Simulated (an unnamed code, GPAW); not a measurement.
# CdBr2 (model structure) sheet: optical absorption, part 2 of 2

A sheet has no bulk dielectric constant, so the results for CdBr2 (model structure) are given per area. The cell was made here by substitution or stacking, whether or not such a phase is known. The cell is first relaxed with the unnamed code.

GPAW 26.7.0; DFT, RPBE, plane-wave PAW (GPAW data sets), scalar-relativistic, RPA, optical limit.

So far: The structure; Relaxation.

### 3. Ground state

First the ground state: is it a metal or has it a gap?

This step: DFT, RPBE, plane-wave PAW (GPAW data sets), scalar-relativistic, ground state (GPAW 26.7.0).

The cell differs from the one that the last finished run ended in (c 30.085 → 18.875 Å).

File gs.py:

```python
from ase import Atoms
from ase.dft.bandgap import bandgap
from gpaw import GPAW, PW, FermiDirac

atoms = Atoms(['Cd', 'Br', 'Br'],
              cell=[[4.319313272200, 0.000000000000, 0.000000000000],
                    [0.000000000000, 4.319313272200, 0.000000000000],
                    [0.000000000000, 0.000000000000, 18.874857450000]],
              scaled_positions=[[0.000000000000, 1.000000000000, 0.500000000000],
                                [0.500000000000, 1.000000000000, 0.415338591800],
                                [0.000000000000, 0.500000000000, 0.584661408200]],
              pbc=[True, True, False])
atoms.calc = GPAW(mode=PW(500), xc='RPBE', kpts={'size': (5, 5, 1), 'gamma': True},
                  occupations=FermiDirac(0.05), maxiter=150, txt='gs.txt')
print('energy (eV)', atoms.get_potential_energy())
print('Fermi level (eV)', atoms.calc.get_fermi_level())
print('valence electrons', atoms.calc.get_number_of_electrons())
print('gap (eV)', bandgap(atoms.calc, output=None)[0])
print('direct gap (eV)', bandgap(atoms.calc, direct=True, output=None)[0])
atoms.calc.write('gs.gpw')
```

Started as:

```console
OMP_NUM_THREADS=1 python gs.py
```

Numbers of over 12 decimals in the logs are rounded to 6 here.

The program printed:

```text
__  _  _
 | _ |_)|_||  |
 |__||  | ||/\| - 26.7.0

Versions:
  Python: 3.12.14
  ASE:    3.29.0
  Numpy:  2.5.5
  Scipy:  1.18.1
  Libxc:  7.0.0

Input parameters:
  mode=PW(ecut=500.0),
  kpts=MonkhorstPack(size=(5, 5, 1), gamma=True),
  maxiter=150,
  occupations=Occupations(name='fermi-dirac', width=0.05, fixmagmom=False),
  xc=XC(name='RPBE')

Diagonalizing LCAO Hamiltonian
Converting LCAO to pw mode
    .----------.
   /|          |
  / |          |
 *  |          |
 |  |          |
 |  |          |
 |  |          |
 |  |          |
 |  |          |
 |  |          |
 |  |          |
 | Br          |
 |  |          |
 |  |          |
 Cd |          |
 |  |          |
 |  |  Br      |
 |  |          |
 |  |          |
 |  |          |
 |  |          |
 |  |          |
 |  |          |
 |  .----------.
 | /          /
 |/          /
 *----------*

Atoms  # Å, Bohr magnetons
|   | symbol |        x |        y |         z |    initial magnetic moments |
| 0 |     Cd | 0.000000 | 4.319313 |  9.437429 | ( 0.0000,  0.0000,  0.0000) |
| 1 |     Br | 2.159657 | 4.319313 |  7.839457 | ( 0.0000,  0.0000,  0.0000) |
| 2 |     Br | 0.000000 | 2.159657 | 11.035401 | ( 0.0000,  0.0000,  0.0000) |

Unit cell  # Å
| periodic |        x |        y |         z |   lengths |    angles |
|      yes | 4.319313 | 0.000000 |  0.000000 |  4.319313 | 90.000000 |
|      yes | 0.000000 | 4.319313 |  0.000000 |  4.319313 | 90.000000 |
|       no | 0.000000 | 0.000000 | 18.874857 | 18.874857 | 90.000000 |

Number of symmetries: 8
Symmetry operations  # r_c * U_cc + t_c -> r_c
|   | kind |            matrix            |
| 0 |  E   |  1, 0, 0,  0, 1, 0,  0, 0, 1 |
| 1 |  σ   |  1, 0, 0,  0,-1, 0,  0, 0, 1 |
| 2 |  C2  |  0, 1, 0,  1, 0, 0,  0, 0,-1 |
| 3 |  S4  |  0, 1, 0, -1, 0, 0,  0, 0,-1 |
| 4 |  S4  |  0,-1, 0,  1, 0, 0,  0, 0,-1 |
| 5 |  C2  |  0,-1, 0, -1, 0, 0,  0, 0,-1 |
| 6 |  σ   | -1, 0, 0,  0, 1, 0,  0, 0, 1 |
| 7 |  C2  | -1, 0, 0,  0,-1, 0,  0, 0, 1 |

BZ-sampling:
  Number of BZ points: 25
  Number of IBZ points: 6

  Monkhorst-Pack size: [5, 5, 1]
  Monkhorst-Pack shift: [0, 0, 0]

K-points  # in reciprocal-cell coordinates
|   |                                coordinates |     weight |
| 0 | (  0.00000000,   0.00000000,   0.00000000) | 0.04000000 |
| 1 | (  0.20000000,   0.00000000,   0.00000000) | 0.16000000 |
| 2 | (  0.20000000,   0.20000000,   0.00000000) | 0.16000000 |
| 3 | (  0.40000000,   0.00000000,   0.00000000) | 0.16000000 |
| 4 | (  0.40000000,   0.20000000,   0.00000000) | 0.32000000 |
| 5 | (  0.40000000,   0.40000000,   0.00000000) | 0.16000000 |

Plane wave coefficients: 8967
Cutoff: 500.0 eV

Spin-components: 1 (collinear spins)
Bands:           17
Projectors:      16
Spin-degeneracy: 2
Datatype:        complex128

Parallelization:
  kpt:    1
  domain: 1
  band:   1

Density:
  Valence electrons: 26.0
  Components: 1
  Grid points: [24 24 98]
  Charge: 0.0  # |e|

Potential:
  Grid points: [24 24 98]

species:
  Cd:
    name:    Cadmium
    id:
    Z:       48.0
    valence: 12
    core:    36
    charge:  0.0  # [|e|]
    compensation charges:
      type: gauss
      rc: 0.38  # [Å]
      lmax: 2
    cutoffs:
      filter: 2.12  # [Å]
      core: 2.62  # [Å]
    projectors
    | kind |    occ | energy [eV] | rcut [Å] |
    |   5s |  2.000 |      -5.542 |    1.191 |
    |   5p |  0.000 |      -1.167 |    1.228 |
    |   4d | 10.000 |     -11.705 |    1.164 |
    |    s |        |      21.670 |    1.191 |
    |    p |        |      26.044 |    1.228 |
    |    d |        |      15.507 |    1.164 |

    Using partial waves for Cd as LCAO basis

  Br:
    name:    Bromine
    id:
    Z:       35.0
    valence: 7
    core:    28
    charge:  0.0  # [|e|]
    compensation charges:
      type: gauss
      rc: 0.35  # [Å]
      lmax: 2
    cutoffs:
      filter: 1.98  # [Å]
      core: 2.38  # [Å]
    projectors
    | kind |    occ | energy [eV] | rcut [Å] |
    |   4s |  2.000 |     -20.068 |    1.111 |
    |   4p |  5.000 |      -7.830 |    1.111 |
    |    s |        |       7.144 |    1.111 |
    |    p |        |      19.381 |    1.111 |
    |    d |        |       0.000 |    1.111 |

    Using partial waves for Br as LCAO basis

Reference energy: -293999.278841  # eV

eigensolver:
  PPCG
  Converge bands: occupied
  niter=2

density mixing:
  MSR1-Mixer
  Pratt-step length: 0.05
  Maximum mixing coefficient: 0.75
  Old densities: 10
  SVD Regularization: 0.005
  Good broyden scale: 1.0
  Trust region scale: 1.0
  Backstep threshold: 4.0
  History deletion threshold: 6.0
  Fourier metric: weight=20.0, sigma=0.015

occupation numbers:
  Fermi-Dirac:
    width: 0.0500  # eV

poisson solver:
  ecut: 4000.0  # eV

xc functional:
  name: RPBE with 2 nearest neighbor stencil

convergence criteria:
- Maximum [total energy] change in last 3 cyles: 0.0005 eV / valence electron
- Maximum integral of absolute [dens]ity change: 0.0001 electrons / valence electron
- Maximum integral of absolute [eigenst]ate change: 4e-08 eV^2 / valence electron
maximum number of iterations: 150

SCF iterations
|iter     |      energy | eigst |  dens |
|iter:   1||   -6.767921 | -0.81 |       |
|iter:   2||   -6.624619 | -2.37 | -1.18 |
|iter:   3||   -6.141365 | -1.24 | -1.22 |
|iter:   4||   -6.141328 | -2.67 | -1.80 |
|iter:   5||   -6.142801c| -4.19 | -2.25 |
|iter:   6||   -6.142835c| -4.81 | -3.01 |
|iter:   7||   -6.142850c| -6.06 | -3.42 |
|iter:   8||   -6.142851c| -7.07 | -4.07c|
|iter:   9||   -6.142851c| -8.19c| -4.53c|

Converged in 9 steps
Energy contributions relative to reference atoms: (reference = -293999.278841)

Energy contributions:
  Kinetic:          21.429772
  Coulomb:         -20.160898
  Zero:              0.040133
  External:          0.000000
  Xc:               -7.451858
  Entropy:          -0.000000
  Spinorbit:         0.000000
  ----------------------------
  Free energy:      -6.142851
  Extrapolated:     -6.142851

dipole moment: (-31.258126, -31.258126, -0.000073)  # |e|*Ang

Fermi level: -3.339
Eigenvalues  # (at kpt = [0.000, 0.000, 0.000])
| band index |      eig [eV] | occ [0-2] |
|          0 |       -18.071 |     2.000 |
|        ... |               |           |
|          5 |       -11.678 |     2.000 |
|          6 |       -11.567 |     2.000 |
|          7 |        -7.306 |     2.000 |
|          8 |        -5.944 |     2.000 |
|          9 |        -5.944 |     2.000 |
|         10 |        -5.438 |     2.000 |
|         11 |        -5.050 |     2.000 |
|         12 |        -5.050 |     2.000 |
|         13 |        -2.000 |     0.000 |
|         14 |         0.281 |     0.000 |
|         15 |         1.729 |     0.000 |
|         16 |         1.871 |     0.000 |

Gap: 3.036 eV
Transition (v -> c):
  (s=0, k=3, n=12, [0.40, 0.00, 0.00]) -> (s=0, k=0, n=13, [0.00, 0.00, 0.00])
Direct/indirect transitions are different
Direct gap: 3.049 eV
Transition at: (s=0, k=0, n=12, [0.00, 0.00, 0.00])
vacuum-level: 2.189  # V

--- standard output ---
energy (eV) -6.142851
Fermi level (eV) -3.339254
valence electrons 26.0
gap (eV) 3.036411
direct gap (eV) 3.049261
```

Numbers from this step:

| Item | Value |
| --- | --- |
| energy | -6.143 eV |
| Fermi energy | -3.339 eV |
| gap on the k-mesh | 3.036 eV |
| direct gap on the mesh | 3.049 eV |
| electrons | 26 |

There is a gap, 3.04 eV on this mesh (points off the mesh can give less), so no carriers' term is needed.

### 4. Bands for the response

The response needs many more empty bands than the density does.

This step: DFT, RPBE, plane-wave PAW (GPAW data sets), scalar-relativistic, bands at fixed density (GPAW 26.7.0).

File nscf.py:

```python
from ase.dft.bandgap import bandgap
from gpaw import GPAW, FermiDirac

calc = GPAW('gs.gpw').fixed_density(kpts={'size': (16, 16, 1), 'gamma': True}, nbands=69, convergence={'bands': 63},
                                    occupations=FermiDirac(0.001), txt='nscf.txt')
print('gap (eV)', bandgap(calc, output=None)[0])
print('direct gap (eV)', bandgap(calc, direct=True, output=None)[0])
print('top band over the Fermi level (eV)', min(calc.get_eigenvalues(kpt=k)[62] for k in range(len(calc.get_ibz_k_points()))) - calc.get_fermi_level())
calc.write('full.gpw', mode='all')
```

Started as:

```console
OMP_NUM_THREADS=1 python nscf.py
```

The program printed:

```text
Diagonalizing LCAO Hamiltonian
Converting LCAO to pw mode
convergence criteria:
- Maximum integral of absolute [eigenst]ate change: 4e-08 eV^2 / valence electron
maximum number of iterations: 150

SCF iterations
|iter     |      energy | eigst |  dens |
|iter:   1||             | +3.70 |       |
|iter:   2||             | +2.25 |       |
|iter:   3||             | +1.20 |       |
|iter:   4||             | +0.02 |       |
|iter:   5||             | -0.84 |       |
|iter:   6||             | -1.47 |       |
|iter:   7||             | -2.05 |       |
|iter:   8||             | -2.60 |       |
|iter:   9||             | -3.16 |       |
|iter:  10||             | -3.71 |       |
|iter:  11||             | -4.26 |       |
|iter:  12||             | -4.84 |       |
|iter:  13||             | -5.37 |       |
|iter:  14||             | -5.95 |       |
|iter:  15||             | -6.43 |       |
|iter:  16||             | -6.77 |       |
|iter:  17||             | -7.06 |       |
|iter:  18||             | -7.32 |       |
|iter:  19||             | -7.60c|       |
SCF steps: 19
  __  _  _
 | _ |_)|_||  |
 |__||  | ||/\| - 26.7.0

Versions:
  Python: 3.12.14
  ASE:    3.29.0
  Numpy:  2.5.5
  Scipy:  1.18.1
  Libxc:  7.0.0

Input parameters:
  mode=PW(ecut=500.0),
  convergence={'bands': 63},
  gpts=array([24, 24, 98]),
  kpts=MonkhorstPack(size=(16, 16, 1), gamma=True),
  maxiter=150,
  nbands=69,
  occupations=Occupations(name='fermi-dirac', width=0.001, fixmagmom=False),
  parallel={},
  xc=XC(name='RPBE')

--- standard output ---
gap (eV) 3.036301
direct gap (eV) 3.049261
top band over the Fermi level (eV) 17.847328
```

### 5. Dielectric function, RPA

Local fields let the induced charge screen the field inside the cell, which as a rule lowers ε, most along directions where the density is uneven.

This step: DFT, RPBE, plane-wave PAW (GPAW data sets), scalar-relativistic, RPA, optical limit (GPAW 26.7.0).

File df.py:

```python
from gpaw.response.df import DielectricFunction

df = DielectricFunction('full.gpw', frequencies={'type': 'nonlinear', 'domega0': 0.03, 'omega2': 8},
                        ecut=30,
                        eta=0.1,
                        nbands=63,
                        truncation='2D',
                        txt='df.txt')
for direction in ['x', 'z']:
    df.get_polarizability(xc='RPA', direction=direction, filename=f'df_{direction}.csv')
```

Started as:

```console
OMP_NUM_THREADS=1 python df.py
```

The program printed:

```text
Using integrator: PointIntegrator
NonLinearFrequencyDescriptor(from 0.000 to 34.330 eV, 413 points)
Nonperiodic BCs:  [False False  True]
Using integrator: PointIntegrator
NonLinearFrequencyDescriptor(from 0.000 to 34.330 eV, 413 points)
Nonperiodic BCs:  [False False  True]

Calculating chi0 body with:
    Ground state adapter containing:
    Number of spins: 1
    Number of kpoints: 256
    Number of irreducible kpoints: 45
    Number of completely occupied states: 13
    Number of partially occupied states: 13

    Linear response parametrization:
    q_c: [0.0, 0.0, 0.0]
    Number of frequency points: 413
    Planewave cutoff: 30.0
    Number of bands: 63
    Number of planewaves: 121
    Broadening (eta): 0.1

Integrating chi0 body.

Symmetries of q_c:
    Direct symmetries (Uq -> q): 8
    Indirect symmetries (TUq -> q): 8
In total 16 allowed symmetries.

45 groups of equivalent kpoints. 82.421875% reduction.

Integral kind: spectral function

Calculating chi0 optical extensions with:
    Ground state adapter containing:
    Number of spins: 1
    Number of kpoints: 256
    Number of irreducible kpoints: 45
    Number of completely occupied states: 13
    Number of partially occupied states: 13

    Linear response parametrization:
    Number of frequency points: 413
    Planewave cutoff: 30.0
    Number of bands: 63
    Number of planewaves: 121
    Broadening (eta): 0.1
Integrating chi0 head and wings.

Symmetries of q_c:
    Direct symmetries (Uq -> q): 8
    Indirect symmetries (TUq -> q): 8
In total 16 allowed symmetries.

45 groups of equivalent kpoints. 82.421875% reduction.

Integral kind: spectral function wings
```

Numbers from this step:

| Quantity | Value |
| --- | --- |
| static polarisability along x | 1.012 Å |
| strongest absorbance peak | 10.02 eV |
| peak absorbance | 6.718 % |

Some rows of df_x.csv (energy; Re and Im without local fields; Re and Im with them):

```text
0.000000, 1.251564, -0.000000, 1.011557, -0.000000
0.460735, 1.259223, 0.003366, 1.017935, 0.002804
0.943989, 1.284824, 0.007387, 1.039301, 0.006176
1.451455, 1.335554, 0.013015, 1.081861, 0.010958
1.984998, 1.428049, 0.022871, 1.160221, 0.019506
2.546682, 1.614257, 0.050049, 1.320959, 0.043773
3.138794, 1.963044, 0.516849, 1.632734, 0.474812
3.763875, 1.907637, 0.669857, 1.490404, 0.629980
4.424758, 2.104043, 2.104435, 1.735361, 1.658923
5.124608, 0.516116, 1.160916, 0.281966, 1.008045
5.866977, 0.519108, 1.007708, 0.428201, 1.177245
6.655862, 1.447127, 0.920402, 0.778842, 0.612185
7.495775, 0.328929, 1.849330, 0.184159, 1.348591
8.391833, 0.054992, 1.559186, 0.116949, 1.144053
9.349861, 0.158160, 1.813408, 0.102268, 0.959075
10.376517, -0.776337, 1.099401, -0.362862, 0.900527
11.479449, -0.535425, 0.928628, -0.124124, 0.682618
12.667487, -0.540273, 0.549336, -0.305056, 0.553183
13.950874, -0.396954, 0.554897, -0.183288, 0.403765
15.341572, -0.471975, 0.439259, -0.224360, 0.421014
16.853625, -0.427572, 0.387565, -0.125431, 0.287788
```

The absorbance of the free sheet, E ∥ x has structure finer than the step of the table below, so its rows give means over 1 eV, whole bins alone (the curve runs from 0 to 17.8 eV). Peaks (eV: height): 4.6: 5.79, 5.9: 4.21, 7.4: 6.49, 8.3: 5.81, 10.0: 6.72, 11.8: 5.18, 15.1: 4.16.

Values under the direct gap are tails of Lorentzian lines. Table of absorbance of the free sheet, E ∥ x by photon energy; means over each step:

```tsv
photon energy (eV)	absorbance of the free sheet, E ∥ x (%)
1	0.00480
2	0.0290
3	0.592
4	2.35
5	3.89
6	2.95
7	4.23
8	5.12
9	5.26
10	6.06
11	4.40
12	4.69
13	3.74
14	3.55
15	3.68
16	3.10
17	3.28
```

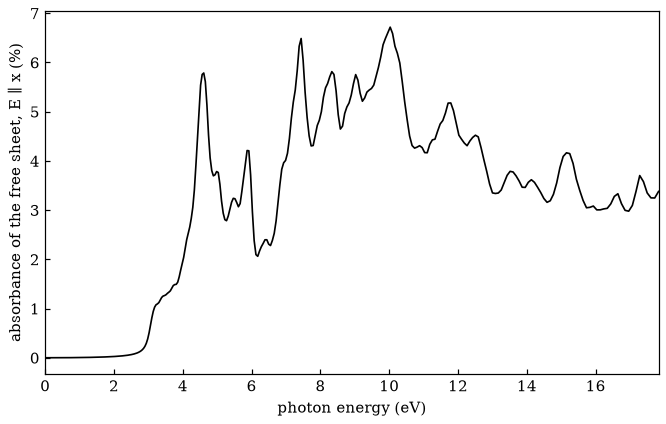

Absorbance of the free sheet, E ∥ x against photon energy.

The Im polarisability per area has structure finer than the step of the table below, so its rows give means over 1 eV, whole bins alone (the curve runs from 0 to 17.8 eV). Peaks (eV: height): E ∥ x 4.6: 2.11, 5.9: 1.18, 7.4: 1.47, 8.3: 1.16; E ∥ z 12.0: 0.462, 14.0: 0.483, 16.7: 0.486.

Values under the direct gap are tails of Lorentzian lines. Table of Im polarisability per area by photon energy; means over each step:

```tsv
photon energy (eV)	E ∥ x (Å)	E ∥ z (Å)
1	0.00684	5.0e-4
2	0.0217	0.00121
3	0.293	0.00477
4	0.925	0.0313
5	1.30	0.0700
6	0.806	0.0598
7	0.985	0.0650
8	1.06	0.125
9	0.969	0.142
10	1.02	0.232
11	0.657	0.295
12	0.646	0.392
13	0.471	0.370
14	0.413	0.406
15	0.400	0.350
16	0.315	0.422
17	0.313	0.455
```

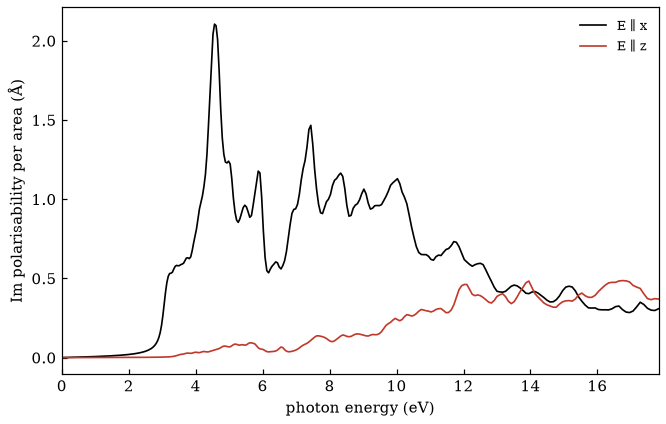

Im polarisability per area against photon energy.

Re polarisability per area against photon energy:

```tsv
photon energy (eV)	E ∥ x (Å)	E ∥ z (Å)
0	1.01	0.317
1	1.04	0.320
2	1.16	0.328
3	1.65	0.347
4	1.64	0.366
5	0.393	0.371
6	0.0637	0.333
7	0.802	0.416
8	0.393	0.392
9	0.155	0.415
10	-0.0915	0.447
11	-0.191	0.406
12	-0.269	0.385
13	-0.260	0.315
14	-0.180	0.191
15	-0.117	0.247
16	-0.167	0.257
17	-0.0951	0.0919
```

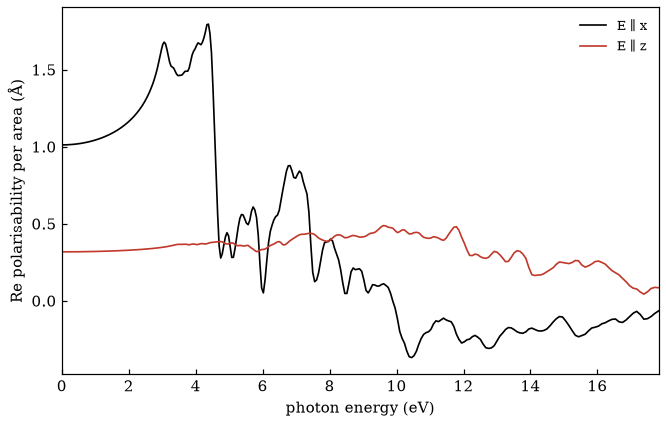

Re polarisability per area against photon energy.

### 6. Summary of results

| Quantity | Value |
| --- | --- |
| static polarisability along x | 1.01 Å |
| strongest absorbance peak | 10.0 eV |
| peak absorbance | 6.72 % |

At this level (RPBE, RPA) the CdBr2 sheet has a static in-plane polarisability of 1.01 Å and absorbs 0.0 % of green light at normal incidence. In the base run the highest peak of the absorbance is 6.7 % of normally incident light, at 10.02 eV (E ∥ x, up to 18 eV). On the mesh the gap is 3.04 eV and the least direct gap 3.05 eV. Excitons and phonon-assisted transitions are missing; RPBE gaps are as a rule too small, which pulls the onset down and the polarisability up. The sum runs over mesh points, so small or evenly spaced maxima can still be ripples of the mesh. The curves end at 18 eV, about where the summed bands run out. GPAW gives the polarisability directly, with the Coulomb interaction cut off across the sheet. In this version of GPAW the matrix elements of the optical limit are incomplete, which can lower ε − 1 by up to a tenth where first-row anions or d states rule, and shift it by more in d metals.

[Machine, clock and banner lines and Python warnings are left out of the logs.]

[Logs are printed without paths, hosts, clocks, repeated set-up lines and the standing remarks that a program may print on its own settings, such as how far it seeks lower states.]

[Hosts, paths, dates, database ids (printed as entryN), source tags and the programs' standing remarks are cut or masked in the printed files.]
